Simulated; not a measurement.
# X-ray emission from the valence band of 1T-MgBr₂ monolayer compressed by 2 %

1T-MgBr₂ monolayer compressed by 2 %, a = 3.734 Å in the plane. Computed with PBEsol (a plane-wave cutoff of 420 eV and 12 × 12 × 1 k-points). Each emission line was made from the density of states around the emitting atom, broadened by 0.5 eV (Gaussian, full width) and by the core hole's lifetime, without transition matrix elements; energies count from the valence-band top, not from the core level.

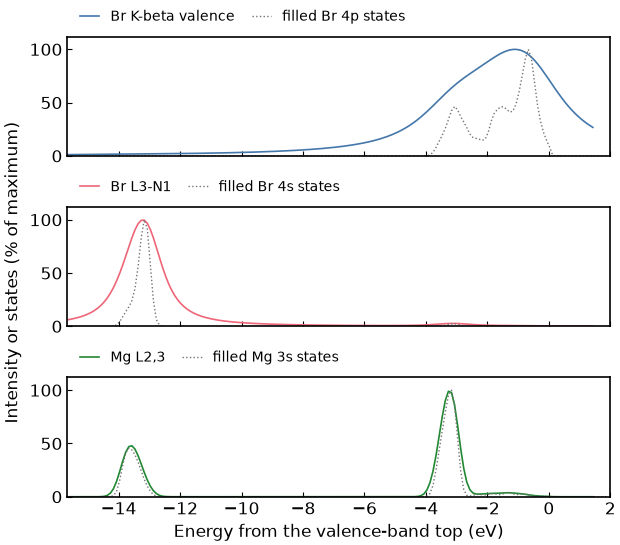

Maxima of at least 15 % of a line's height: Br K-beta valence at −1.1 eV; Br L3-N1 at −13.2 eV; Mg L2,3 at −13.6 eV (48 %) and −3.2 eV (100 %). Each line shows only some of the states around its own atom: Br K-beta valence the p states of Br; Br L3-N1 the s states of Br; Mg L2,3 the s and d states of Mg (this run's projection holds Mg 3s alone).

Run time: 2.6 s on 4 threads of Intel Xeon at 2.60GHz (Ice Lake), shared host (SCF, states at listed k-points and DOS, PBEsol, MgBr2, 3 atoms, k-mesh 12×12×1, cutoff 420 eV).
